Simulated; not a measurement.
# CH6Si (singlet): correlated methods under varied settings at distance C1–H5 along a hydrogen transfer = 1.090 Å

What do other methods and options give for CH6Si (singlet) at this geometry, and how long do they take?

Program: an electronic-structure code, Gaussian basis. Level of theory: the settings change from run to run. These are calculated values, not measurements.

8 further runs of the same task are left out: 6 that didn't finish, 2 set aside as unsound or not needed.

### Step 1. The system

The geometry derives from fragments relaxed apart (PBE0/def2-TZVP) and kept rigid, so it is no stationary point. A hydrogen atom is moved between rigid fragments.

8 atoms, charge 0, spin multiplicity 1.

Atoms are counted from 1 here; the program's logs count them from 0.

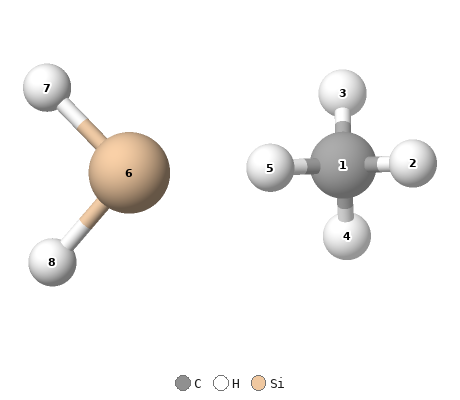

The structure; carbon grey, hydrogen white, silicon light orange; atoms are numbered from 1 in the order of the file.

### Step 2. BCCD on RHF/6-31G*

File in.yaml:

```yaml
crystal:
  periodic: [false, false, false]
  atoms:
    - {symbol: C, position_ang: [-2.114878, 0.038195, -0.000001]}
    - {symbol: H, position_ang: [-2.478084, 1.065495, -0.000001]}
    - {symbol: H, position_ang: [-2.478084, -0.475456, 0.889668]}
    - {symbol: H, position_ang: [-2.478084, -0.475456, -0.889669]}
    - {symbol: H, position_ang: [-1.025261, 0.038195, 0.000000]}
    - {symbol: Si, position_ang: [1.086122, 0.038195, 0.000000]}
    - {symbol: H, position_ang: [1.698302, -0.836090, 1.090013]}
    - {symbol: H, position_ang: [1.698302, -0.836089, -1.090012]}
basis:
  gaussian: {orbitals: "6-31G*"}
magnetization: {spin_polarized: false}
correlation: {method: bccd, electrons: valence}
output: {forces: true}
```

Command:

```
$ dft run in.yaml --threads 1 --pin off --events-out ev --progress --plain --max-ram 2393MiB
```

Log:

```text
Functional definition: HF
  name "HF"
  cite "Fock, Z. Phys. 61, 126 (1930) doi:10.1007/BF01340294"
  parent pbe
  exchange = exact_x
  correlation = 0
499 factors; integrals over basis functions are off by at most 6.5e-4 eV
mean field evaluation 1: about -8983.4746 eV, gradient 1.8e1 eV
mean field evaluation 2: about -8983.4751 eV, gradient 1.8e1 eV
mean field evaluation 4: about -8984.5525 eV, gradient 1.8e0 eV
mean field evaluation 8: about -8984.5707 eV, gradient 1.4e-3 eV
mean field evaluation 16: about -8984.5687 eV, gradient 3.1e-1 eV
mean field -8984.57071273 eV, -330.1768837322 hartree, gradient 3.0e-6 eV, S^2 0.000000; 0 other end points of the search recorded, 0 dependent functions left out; unrestricted orbitals would lower it
6 core orbitals not correlated: weight in the atoms' cores, before any rotation towards them, 1.000 or more for the frozen orbitals, at most 0.000 for the correlated occupied ones
reference -8984.57071273 eV, -330.1768837322 hartree; 7, 7 occupied and 33, 33 virtual orbitals, 499 factors
second order -5.74654301 eV of doubles, -0.00000000 eV of singles
cycle   1  -6.56050121 eV  change   -8.1e-1 eV  update   7.6e-2
cycle   2  -6.89131367 eV  change   -3.3e-1 eV  update   3.0e-2
cycle   3  -6.93367670 eV  change   -4.2e-2 eV  update   1.1e-2
cycle   4  -6.93228976 eV  change    1.4e-3 eV  update   4.5e-3
cycle   5  -6.93166851 eV  change    6.2e-4 eV  update   1.5e-3
cycle   6  -6.93162275 eV  change    4.6e-5 eV  update   6.1e-4
cycle   7  -6.93154354 eV  change    7.9e-5 eV  update   3.3e-4
cycle   8  -6.93156358 eV  change   -2.0e-5 eV  update   1.8e-4
cycle   9  -6.93161140 eV  change   -4.8e-5 eV  update   8.9e-5
cycle  10  -6.93159201 eV  change    1.9e-5 eV  update   3.8e-5
cycle  11  -6.93159211 eV  change   -9.9e-8 eV  update   1.4e-5
cycle  12  -6.93158604 eV  change    6.1e-6 eV  update   4.6e-6
cycle  13  -6.93158549 eV  change    5.5e-7 eV  update   1.4e-6
the calculation of the forces begins
Total energy: -8991.50229822 eV, -330.4316148005 hartree
Atom 0 at    -2.114878     0.038195    -0.000001 Å, force    -0.587800    -0.306053     0.000000 eV/Å
Atom 1 at    -2.478084     1.065495    -0.000001 Å, force     0.116934     0.164523    -0.000000 eV/Å
Atom 2 at    -2.478084    -0.475456     0.889668 Å, force    -0.070132    -0.087781     0.136954 eV/Å
Atom 3 at    -2.478084    -0.475456    -0.889669 Å, force    -0.070133    -0.087781    -0.136954 eV/Å
Atom 4 at    -1.025261     0.038195     0.000000 Å, force    -0.363111     0.126573    -0.000000 eV/Å
Atom 5 at     1.086122     0.038195     0.000000 Å, force     1.350302     0.567567     0.000000 eV/Å
Atom 6 at     1.698302    -0.836090     1.090013 Å, force    -0.188029    -0.188524     0.125619 eV/Å
Atom 7 at     1.698302    -0.836089    -1.090012 Å, force    -0.188029    -0.188524    -0.125619 eV/Å
Dipole moment:    -0.113475    -0.068520    -0.000000 e Å
```

Wall time 1.8 s (1 thread of Arm Neoverse V2, shared host).

From the report: correlation -6.9316 eV; largest double amplitude 0.09.

### Step 3. CCSD on RHF/cc-pVDZ

in.yaml: that of step 2 with these lines changed.

```diff
@@ -12,5 +12,6 @@
 basis:
-  gaussian: {orbitals: "6-31G*"}
+  gaussian: {orbitals: cc-pVDZ}
 magnetization: {spin_polarized: false}
-correlation: {method: bccd, electrons: valence}
-output: {forces: true}
+correlation: {method: ccsd, electrons: outside_noble_gas}
+accuracy: high
+scf: {lower_state_search: off}
```

The command is unchanged.

Log:

```text
Functional definition: HF
  name "HF"
  cite "Fock, Z. Phys. 61, 126 (1930) doi:10.1007/BF01340294"
  parent pbe
  exchange = exact_x
  correlation = 0
these checks for a lower state are left out or cut short: stability, starts, cluster_reference, orbital_swaps, neighbouring_geometries, increment
1423 factors; integrals over basis functions are off by at most 3.9e-9 eV
mean field evaluation 1: about -8983.7792 eV, gradient 2.1e1 eV
mean field evaluation 2: about -8983.7830 eV, gradient 2.1e1 eV
mean field evaluation 4: about -8985.1598 eV, gradient 2.0e0 eV
mean field evaluation 8: about -8985.1866 eV, gradient 2.6e-3 eV
mean field evaluation 16: about -8985.1866 eV, gradient 2.7e-8 eV
mean field -8985.18662090 eV, -330.1995179399 hartree, gradient 2.7e-8 eV, S^2 0.000000; 0 other end points of the search recorded, 0 dependent functions left out
6 core orbitals not correlated: weight in the atoms' cores, before any rotation towards them, 1.000 or more for the frozen orbitals, at most 0.000 for the correlated occupied ones
reference -8985.18662090 eV, -330.1995179399 hartree; 7, 7 occupied and 49, 49 virtual orbitals, 1423 factors
second order -6.97381155 eV of doubles, -0.00000000 eV of singles
cycle   1  -7.94813516 eV  change   -9.7e-1 eV  update   7.5e-2
cycle   2  -8.31074541 eV  change   -3.6e-1 eV  update   2.8e-2
cycle   3  -8.33409821 eV  change   -2.3e-2 eV  update   9.3e-3
cycle   4  -8.33312850 eV  change    9.7e-4 eV  update   4.0e-3
cycle   5  -8.33289915 eV  change    2.3e-4 eV  update   1.5e-3
cycle   6  -8.33272328 eV  change    1.8e-4 eV  update   7.6e-4
cycle   7  -8.33263617 eV  change    8.7e-5 eV  update   4.2e-4
cycle   8  -8.33270697 eV  change   -7.1e-5 eV  update   2.3e-4
cycle   9  -8.33271186 eV  change   -4.9e-6 eV  update   1.1e-4
cycle  10  -8.33269649 eV  change    1.5e-5 eV  update   4.2e-5
cycle  11  -8.33270513 eV  change   -8.6e-6 eV  update   1.6e-5
cycle  12  -8.33269958 eV  change    5.5e-6 eV  update   5.8e-6
cycle  13  -8.33269906 eV  change    5.2e-7 eV  update   1.9e-6
cycle  14  -8.33269758 eV  change    1.5e-6 eV  update   5.7e-7
cycle  15  -8.33269701 eV  change    5.7e-7 eV  update   1.9e-7
cycle  16  -8.33269686 eV  change    1.5e-7 eV  update   8.0e-8
cycle  17  -8.33269684 eV  change    1.6e-8 eV  update   3.2e-8
cycle  18  -8.33269683 eV  change    1.3e-8 eV  update   2.5e-8
cycle  19  -8.33269705 eV  change   -2.2e-7 eV  update   1.6e-7
cycle  20  -8.33269716 eV  change   -1.1e-7 eV  update   6.7e-8
cycle  21  -8.33269716 eV  change   -5.4e-9 eV  update   2.0e-8
cycle  22  -8.33269716 eV  change   1.8e-10 eV  update   7.8e-9
cycle  23  -8.33269716 eV  change   -1.4e-9 eV  update   3.3e-9
cycle  24  -8.33269717 eV  change  -7.3e-10 eV  update   1.7e-9
Total energy: -8993.51931807 eV, -330.5057389126 hartree
Checks for a lower state left out: stability, starts, cluster_reference, orbital_swaps, neighbouring_geometries, increment
```

Run time: 2.4 s. Hardware: 1 thread of Arm Neoverse V2, shared host.

From the report: correlation -8.3327 eV; T1 0.011; largest double amplitude 0.09.

### Step 4. BCCD on UHF/6-31G*

in.yaml: that of step 3 with these lines changed.

```diff
@@ -12,6 +12,4 @@
 basis:
-  gaussian: {orbitals: cc-pVDZ}
-magnetization: {spin_polarized: false}
-correlation: {method: ccsd, electrons: outside_noble_gas}
-accuracy: high
-scf: {lower_state_search: off}
+  gaussian: {orbitals: "6-31G*"}
+magnetization: {spin_polarized: true, initial_magnetization: 0}
+correlation: {method: bccd, electrons: outside_noble_gas}
```

Launched as before.

Log:

```text
Functional definition: HF
  name "HF"
  cite "Fock, Z. Phys. 61, 126 (1930) doi:10.1007/BF01340294"
  parent pbe
  exchange = exact_x
  correlation = 0
499 factors; integrals over basis functions are off by at most 6.5e-4 eV
mean field evaluation 1: about -8983.4531 eV, gradient 1.3e1 eV
mean field evaluation 2: about -8983.4740 eV, gradient 1.3e1 eV
mean field evaluation 4: about -8984.5522 eV, gradient 1.3e0 eV
mean field evaluation 8: about -8984.5707 eV, gradient 4.0e-3 eV
mean field evaluation 16: about -8984.6146 eV, gradient 1.6e-1 eV
mean field evaluation 32: about -8984.5707 eV, gradient 2.1e-3 eV
mean field evaluation 64: about -8983.0244 eV, gradient 7.4e-3 eV
mean field evaluation 96: about -8983.0244 eV, gradient 4.5e-2 eV
mean field evaluation 128: about -8979.0926 eV, gradient 1.0e1 eV
mean field evaluation 160: about -8983.0244 eV, gradient 2.1e-2 eV
mean field -8984.61735197 eV, -330.1785976926 hartree, gradient 4.6e-6 eV, S^2 0.289958; 5 other end points of the search recorded, 0 dependent functions left out
determinant -8984.61735197 eV, -330.1785976926 hartree, with singles and doubles -8991.48737143 eV, -330.4310662511 hartree
determinant -8983.02436466 eV, -330.1200564887 hartree, with singles and doubles -8989.86664237 eV, -330.3715055565 hartree
6 core orbitals not correlated: weight in the atoms' cores, before any rotation towards them, 1.000 or more for the frozen orbitals, at most 0.000 for the correlated occupied ones
reference -8984.61735197 eV, -330.1785976926 hartree; 7, 7 occupied and 33, 33 virtual orbitals, 499 factors
second order -5.58541857 eV of doubles, -0.00000000 eV of singles
cycle   1  -6.91445901 eV  change   -4.4e-2 eV  update   2.5e-2
cycle   2  -6.88784358 eV  change    2.7e-2 eV  update   1.3e-2
cycle   3  -6.88047562 eV  change    7.4e-3 eV  update   9.2e-3
cycle   4  -6.87972568 eV  change    7.5e-4 eV  update   6.8e-3
cycle   5  -6.88412267 eV  change   -4.4e-3 eV  update   5.0e-3
cycle   6  -6.88550126 eV  change   -1.4e-3 eV  update   2.9e-3
cycle   7  -6.88452917 eV  change    9.7e-4 eV  update   1.3e-3
cycle   8  -6.88442177 eV  change    1.1e-4 eV  update   4.8e-4
cycle   9  -6.88443305 eV  change   -1.1e-5 eV  update   1.7e-4
cycle  10  -6.88449207 eV  change   -5.9e-5 eV  update   7.5e-5
cycle  11  -6.88447796 eV  change    1.4e-5 eV  update   4.1e-5
cycle  12  -6.88445831 eV  change    2.0e-5 eV  update   2.4e-5
cycle  13  -6.88446847 eV  change   -1.0e-5 eV  update   1.4e-5
Total energy: -8991.50182045 eV, -330.4315972425 hartree
```

Run time: 3.1 s. Hardware: 1 thread of Arm Neoverse V2, shared host.

From the report: ⟨S²⟩ of the determinant 0.290 (pure singlet: 0.00); correlation -6.8845 eV; largest double amplitude 0.09.

### Step 5. CISD/def2-mTZVP

in.yaml: that of step 4 with these lines changed.

```diff
@@ -12,4 +12,4 @@
 basis:
-  gaussian: {orbitals: "6-31G*"}
-magnetization: {spin_polarized: true, initial_magnetization: 0}
-correlation: {method: bccd, electrons: outside_noble_gas}
+  gaussian: {orbitals: def2-mTZVP}
+correlation: {active_space: {ras: {orbitals: [7, 0, 46], electrons: 14, max_holes: 2, max_particles: 2}, fixed_orbitals: true}}
+output: {forces: true}
```

Same command.

Log:

```text
Functional definition: HF
  name "HF"
  cite "Fock, Z. Phys. 61, 126 (1930) doi:10.1007/BF01340294"
  parent pbe
  exchange = exact_x
  correlation = 0
576 factors; integrals over basis functions are off by at most 1.1e-3 eV
mean field evaluation 1: about -8983.5185 eV, gradient 2.4e1 eV
mean field evaluation 2: about -8983.5196 eV, gradient 2.4e1 eV
mean field evaluation 4: about -8985.2709 eV, gradient 2.1e0 eV
mean field evaluation 8: about -8985.3101 eV, gradient 3.9e-3 eV
mean field -8985.31009431 eV, -330.2040555038 hartree, gradient 3.1e-6 eV, S^2 0.000000; 0 other end points of the search recorded, 0 dependent functions left out
reference -8985.31009431 eV, -330.2040555038 hartree; 13, 13 occupied and 46, 46 virtual orbitals, 576 factors
state -8991.75719622 eV, -330.4409821291 hartree
the calculation of the forces begins
Total energy: -8991.75719622 eV, -330.4409821291 hartree
Atom 0 at    -2.114878     0.038195    -0.000001 Å, force    -0.582135    -0.319826    -0.000000 eV/Å
Atom 1 at    -2.478084     1.065495    -0.000001 Å, force     0.211330    -0.080764     0.000000 eV/Å
Atom 2 at    -2.478084    -0.475456     0.889668 Å, force     0.018599     0.032851    -0.078646 eV/Å
Atom 3 at    -2.478084    -0.475456    -0.889669 Å, force     0.018599     0.032851     0.078646 eV/Å
Atom 4 at    -1.025261     0.038195     0.000000 Å, force    -0.607443     0.157342     0.000000 eV/Å
Atom 5 at     1.086122     0.038195     0.000000 Å, force     1.460114     0.330174    -0.000000 eV/Å
Atom 6 at     1.698302    -0.836090     1.090013 Å, force    -0.259531    -0.076314     0.029683 eV/Å
Atom 7 at     1.698302    -0.836089    -1.090012 Å, force    -0.259531    -0.076314    -0.029683 eV/Å
Dipole moment:    -0.133911    -0.029929     0.000000 e Å
```

Run time: 4.2 s. Hardware: 1 thread of Arm Neoverse V2, shared host; peak memory 0.33 GiB.

From the report: 75,551 determinants.

(Continued in part 2 of 2.)
